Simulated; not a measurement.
**Single-point calculation of TiSi**

TiSi (Pmm2, 8 atoms in the cell), computed with DFT PBE, scalar-relativistic, plane waves, PAW; levels and slopes on a dense k mesh at the converged density, no spin polarisation.

The structure derives from an entry of the Crystallography Open Database. Figures and captions count atoms from 1; the log counts them from 0 in places.

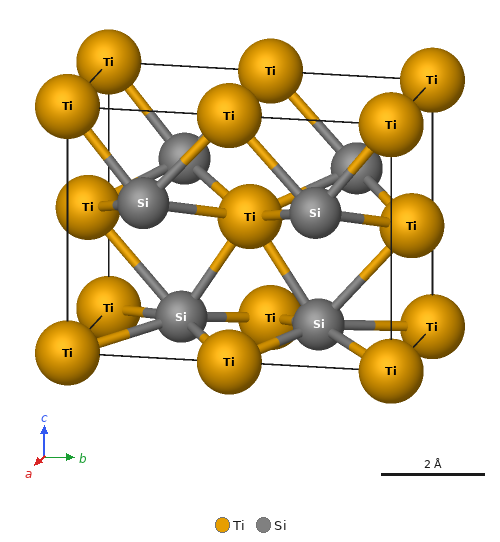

Fig. 1: The input geometry (ball-and-stick view of the cell of the calculation, seen slightly off an axis).

### Input file
```yaml
crystal:
  lattice:
    - [3.618, 0.0, 0.0]
    - [0.0, 6.492, 0.0]
    - [0.0, 0.0, 4.973]
  atoms:
    - { symbol: Ti, position: [0.0, 0.5, 0.0] }
    - { symbol: Ti, position: [0.5, 0.5, 0.5] }
    - { symbol: Ti, position: [0.5, 0.0, 0.5] }
    - { symbol: Ti, position: [0.0, 0.0, 0.0] }
    - { symbol: Si, position: [0.0, 0.766, 0.625] }
    - { symbol: Si, position: [0.0, 0.234, 0.625] }
    - { symbol: Si, position: [0.5, 0.288, 0.078] }
    - { symbol: Si, position: [0.5, 0.712, 0.078] }
basis:
  ecutwfc: 420
kpoints:
  mp_grid: { grid: [12, 6, 8] }
hamiltonian:
  xc: pbe
scf:
  occupations: { method: gaussian, width: 0.05 }
output:
  forces: true
  eigenvalues: true
  eigenstates:
    nscf_kmesh: { grid: [26, 14, 18] }
    top_band: c6
    de_dk: true
    localisation: true
  stress: true
checkpoint:
  write: ck
  compress: false
  write_wavefunctions: false
  write_every: 100000
```

Launched with:
```bash
dft run input.yaml --threads 2 --pin off --max-ram 5120MiB --backend cpu --events-out ev --progress --plain --runs-dir out
```

### What the program printed
```
Engine: dft, x86_64-unknown-linux-gnu
Pseudopotentials: kind: paw
Pseudopotential: Ti, paw, valence charge 12, recommended cutoff 420 eV (normal), Ti.paw
Pseudopotential: Si, paw, valence charge 4, recommended cutoff 420 eV (normal), Si.paw
Functional definition: PBE
  parameter kappa = 0.804
  parameter beta = 0.06672455060314922
  exchange = pbe_x(kappa = kappa, mu = beta*pi^2/3)
  correlation = pbe_c(beta = beta)
Crystal: 8 atoms, lattice volume = 116.806 Å³
Basis set: ecut = 420 eV, 2281 PW (Γ), exchange–correlation on 50×90×72 points (8 copies of the dense FFT grid, shifted against one another)
Bands: 40, of which v1, the nominal top of the filled ones, is band 32 counted from 1 (31 counted from 0)
Symmetry: 4 space group operations
Space group: Pmm2 (ITA 25), of the structure as read, at distance tolerance 4.9e-5 Å
k-points: 140 of 576 (time reversal used)
Non-local potential: Ti, projectors of the file, l = 0: 3, l = 1: 2, l = 2: 3, l = 3: 1
Non-local potential: Si, projectors of the file, l = 0: 2, l = 1: 2, l = 2: 2
PAW form: soft (Blöchl's): semilocal exchange-correlation on the pseudo side does not see the compensation charge
PAW one-centre angular grid: Ti, 590 points (default); XC on 64 Gauss nodes
PAW one-centre angular grid: Si, 110 points (default); XC on 64 Gauss nodes
Initial density: superposition of atomic densities (neutral atoms: chi_scale 0, normalization atom), corrected by the library's trained network
Initial wavefunctions: pseudopotential atomic-orbital guess
Functional: x = pbe(κ = 0.804, μ = 0.2195149727645171), c = pbe(β = 0.06672455060314922)
SCF iter   1: F=—  HF=-12542.750341 eV  |F-HF|=—  |Δ(HF+E_count)|=         —  Δρ=6.06e-3  dr2=5.30e-2  ethr=1.77e-3  ⟨swp⟩=5.9  Hψ=23698  notcnv=0  defer=1
preconditioner: auto → Kerker (q_TF=auto, 2.468 Å⁻¹)  [metal: Δε(μ)=0.005 eV  Ē_g=4.841 eV  σ=0.050 eV  W_gap=0.05  n_scr=32 (ndim 8)  ℏωp=19.4 eV  f_vac=0.000  D(μ)=6.11/eV (n_scr^D=56)]
SCF iter   2: F=—  HF=-12542.747004 eV  |F-HF|=—  |Δ(HF+E_count)|=   3.34e-3  Δρ=3.37e-3  dr2=1.52e-2  ethr=8.28e-5  ⟨swp⟩=1.3  Hψ=6795  notcnv=0  defer=5
SCF iter   3: F=—  HF=-12542.745802 eV  |F-HF|=—  |Δ(HF+E_count)|=   1.20e-3  Δρ=5.49e-4  dr2=4.09e-4  ethr=2.37e-5  ⟨swp⟩=2.0  Hψ=6690  notcnv=0  defer=5
SCF iter   4: F=—  HF=-12542.745738 eV  |F-HF|=—  |Δ(HF+E_count)|=   6.32e-5  Δρ=1.30e-4  dr2=2.02e-5  ethr=6.39e-7  ⟨swp⟩=2.0  Hψ=7368  notcnv=0  defer=5
SCF iter   5: F=—  HF=-12542.745643 eV  |F-HF|=—  |Δ(HF+E_count)|=   9.55e-5  Δρ=5.06e-5  dr2=3.04e-6  ethr=3.15e-8  ⟨swp⟩=2.0  Hψ=9259  notcnv=0  defer=5
SCF iter   6: F=—  HF=-12542.745639 eV  |F-HF|=—  |Δ(HF+E_count)|=   4.30e-6  Δρ=1.69e-5  dr2=3.00e-7  ethr=4.76e-9  ⟨swp⟩=2.0  Hψ=9252  notcnv=0  defer=10
SCF iter   7: F=—  HF=-12542.745639 eV  |F-HF|=—  |Δ(HF+E_count)|=   2.89e-8  Δρ=3.13e-6  dr2=1.14e-8  ethr=4.69e-10  ⟨swp⟩=2.6  Hψ=9093  notcnv=0  defer=11
SCF iter   8: F=—  HF=-12542.745639 eV  |F-HF|=—  |Δ(HF+E_count)|=  6.48e-10  Δρ=8.02e-7  dr2=9.10e-10  ethr=1.78e-11  ⟨swp⟩=2.5  Hψ=8281  notcnv=0  defer=11
SCF iter   9: F=—  HF=-12542.745639 eV  |F-HF|=—  |Δ(HF+E_count)|=  7.28e-11  Δρ=2.07e-7  dr2=5.57e-11  ethr=1.42e-12  ⟨swp⟩=2.2  Hψ=8794  notcnv=0  defer=11
SCF iter  10: F=-12542.745639 eV  HF=-12542.745639 eV  |F-HF|=1.82e-12  |Δ(HF+E_count)|=  5.46e-12  Δρ=5.51e-8  dr2=4.03e-12  ethr=1.00e-12  ⟨swp⟩=10.0  Hψ=24640  notcnv=0
SCF 1 converged in 10 iterations: F = -12542.745639 eV  dr2 = 4.03e-12
  greatest PAW one-centre occupation: 0.999 electrons in one spin orbital (limit 2), on the Ti atom at site 1 (counted from 0), in its partial waves of l = 0
```

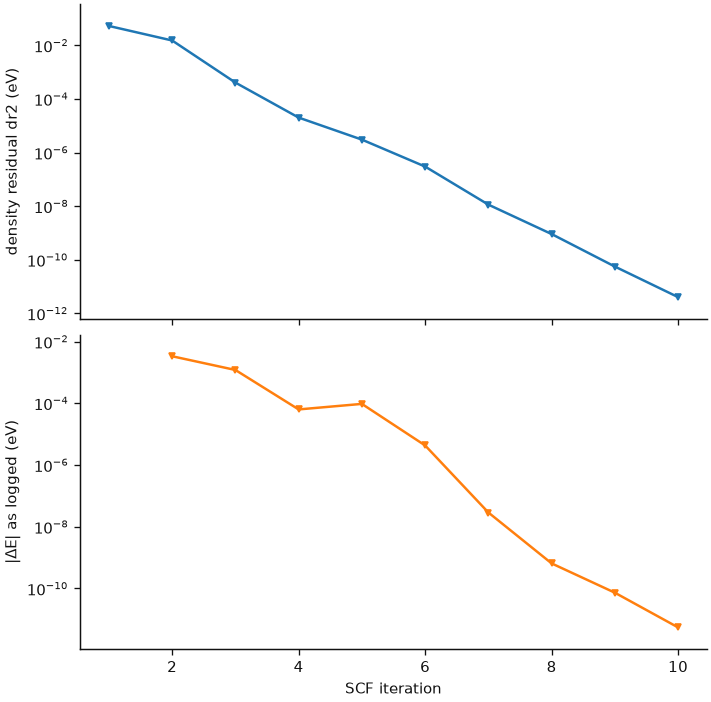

Fig. 2: Convergence of the self-consistent field: density residual dr2 and size of the energy change against the SCF iteration. The residual falls at every step.

```
NSCF: frozen V_eff on 1120 k-points
SCF converged after 10 iterations
Free energy (F): -12542.745639 eV
Harris-Foulkes:  -12542.745639 eV  (|F-HF|=1.82e-12)
Internal energy: -12542.737779 eV  (E = F + TS)
E sigma→0 (E₀):  -12542.741709 eV
Entropy (-TS):   -0.007860 eV (-0.982 meV/atom)
Fermi energy:    12.867886 eV
--- Per-component energies (eV) ---
  E_band       = -524.327053
  E_kinetic    = 1278.932934
  E_local      = -3804.757062  (includes V_loc(G=0)·N_el)
  E_nonlocal   = 141.094700
  E_hartree    = 1624.655359
  E_xc         = -622.792309
  E_vxc        = -690.940974  (∫ρ·V_xc dr)
  E_paw        = -6244.519394  (= ΣΔE_a)
  E_vpaw       = -697.967983  (= ΣTr[D̂ρ^β])
  E_aug_tail   = 0.000543  (compensation charges beyond the density's cutoff)
  E_ewald      = -4915.352550
  E_smearing   = -0.007860  (= −TS)
  E_closure    = -0.000000  (closes the sum)
  Σ components = -12542.745639   (vs F -12542.745639, Δ=0.00e0)
--- Forces (eV/Å), atoms counted from 1 ---
  atom   1  Ti     0.00000000    -0.00000000    -0.37611422
  atom   2  Ti    -0.00000000    -0.00000000     1.82226752
  atom   3  Ti     0.00000000    -0.00000000    -0.73286890
  atom   4  Ti    -0.00000000     0.00000000     2.61359677
  atom   5  Si     0.00000000    -1.38482249    -1.26085657
  atom   6  Si    -0.00000000     1.38482249    -1.26085657
  atom   7  Si     0.00000000    -3.45305385    -0.40258451
  atom   8  Si    -0.00000000     3.45305385    -0.40258451
  max |Σ_I F_I| component: 9.93e-7 eV/Å
--- Stress (GPa, compression-positive) ---
       18.779684      -0.000000      -0.000000
       -0.000000      29.110365      -0.000000
       -0.000000      -0.000000       4.754752
  P = ⅓ Tr σ = 17.5483 GPa (175.483 kbar)
--- Band table (eV; the first three rows and the last of 140) ---
  k-point 0: bands = ["-43.5963", "-43.5127", "-43.4420", "-43.0907", "-20.0051", "-19.9824", "-19.9076", "-19.8998", "-19.8440", "-19.8330", "-19.7181", "-19.7047", "-19.6785", "-19.5529", "-19.4436", "-19.4377", "1.8312", "4.4608", "5.3076", "7.4516", "7.5858", "8.4816", "8.8871", "9.9663", "10.0379", "11.3937", "11.6752", "11.6842", "12.2520", "12.3297", "12.6977", "12.9583", "13.4723", "13.8312", "14.0232", "14.3292", "14.5508", "14.6511", "14.8451", "15.5299"]
  k-point 1: bands = ["-43.5962", "-43.5117", "-43.4430", "-43.0908", "-19.9985", "-19.9733", "-19.9058", "-19.8984", "-19.8394", "-19.8336", "-19.7229", "-19.7156", "-19.6789", "-19.5548", "-19.4498", "-19.4381", "1.9204", "4.5101", "5.1476", "7.2837", "7.3127", "8.7082", "8.9915", "10.0945", "10.3828", "11.4345", "11.7052", "11.7872", "12.2190", "12.2842", "12.7152", "13.0104", "13.2025", "13.8484", "14.0166", "14.1436", "14.3652", "14.4962", "14.6151", "15.7934"]
  k-point 2: bands = ["-43.5958", "-43.5090", "-43.4457", "-43.0912", "-19.9828", "-19.9462", "-19.9013", "-19.8948", "-19.8354", "-19.8263", "-19.7465", "-19.7363", "-19.6799", "-19.5593", "-19.4652", "-19.4388", "2.1787", "4.6521", "4.6823", "6.7147", "7.3073", "8.7114", "9.5391", "10.2571", "11.2777", "11.4964", "11.7823", "11.9286", "12.0114", "12.3555", "12.6978", "12.7691", "13.1807", "13.6795", "13.9096", "13.9443", "13.9548", "14.0692", "14.5155", "15.2126"]
  k-point 139: bands = ["-43.5922", "-43.5020", "-43.4471", "-43.0881", "-20.0055", "-19.9735", "-19.9727", "-19.9497", "-19.8519", "-19.8149", "-19.7161", "-19.7137", "-19.7059", "-19.5892", "-19.4503", "-19.4488", "4.9549", "5.2862", "5.5660", "5.6210", "7.8290", "8.1316", "8.2624", "8.3922", "10.3607", "10.4228", "11.0074", "11.4910", "11.8782", "12.4030", "12.4185", "12.5008", "13.3386", "13.5267", "13.8071", "14.1090", "14.2681", "14.7005", "14.8868", "15.0030"]
--- Fermi surface from the table of eigenstates, both spin states counted (twice the sheets' area in a run without spin) ---
  How far the three rows differ hints at the mesh's error and does not bound it.
  reading                E - E_F (eV)   area (Å⁻²)  resistivity times mean free path along x, y, z (Ω·m²), under one mean free path over the surface
  by tetrahedra                0.0015       18.253  1.7414e-15  2.2775e-15  1.2856e-15
  by the states' slopes       -0.0016       18.442  1.7701e-15  2.2315e-15  1.2552e-15
  on every second point        0.0065       17.229  1.7828e-15  2.3544e-15  1.4183e-15
```

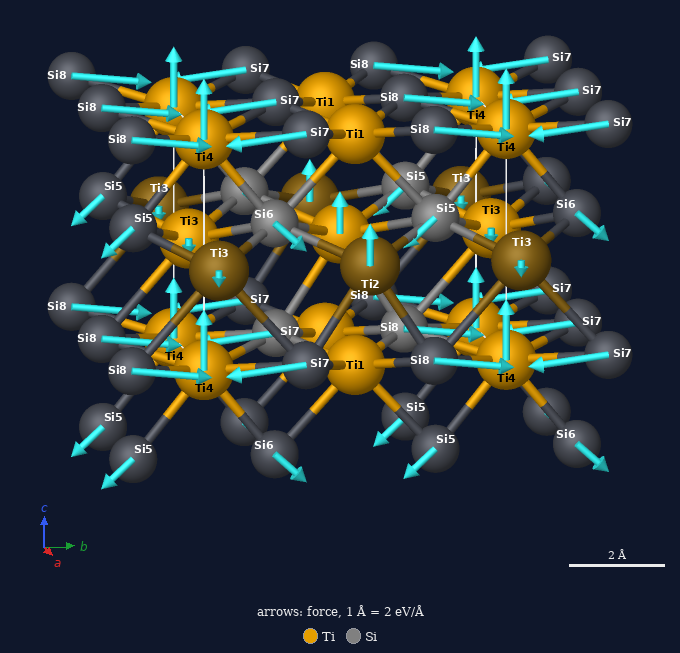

Fig. 3: Forces on the atoms as teal arrows (ball-and-stick view of the cell of the calculation, seen slightly off an axis; neighbours outside the cell are drawn fainter; atoms are numbered from 1 in the order of the input). The largest act on Si7, Si8 (3.48 eV/Å); Ti4 (2.61 eV/Å); Si5, Si6 (1.87 eV/Å); Ti2 (1.82 eV/Å). The geometry is not a stationary point of this energy.

### Key numbers

- outcome: converged
- space group (tolerance 0.01 Å): Pmm2 (25)
- electrons treated: 64
- free energy: −12542.7456 eV
- Fermi energy: 12.868 eV
- pressure: 17.55 GPa
- largest force (length of the vector): 3.476 eV/Å
- hardware: 2 threads of Intel Xeon @ 2.50GHz (Skylake/Cascade Lake), 32 GiB of memory available, shared host
- wall time: 4.4 min (CPU time 8.6 min)
- peak memory: 2.2 GiB
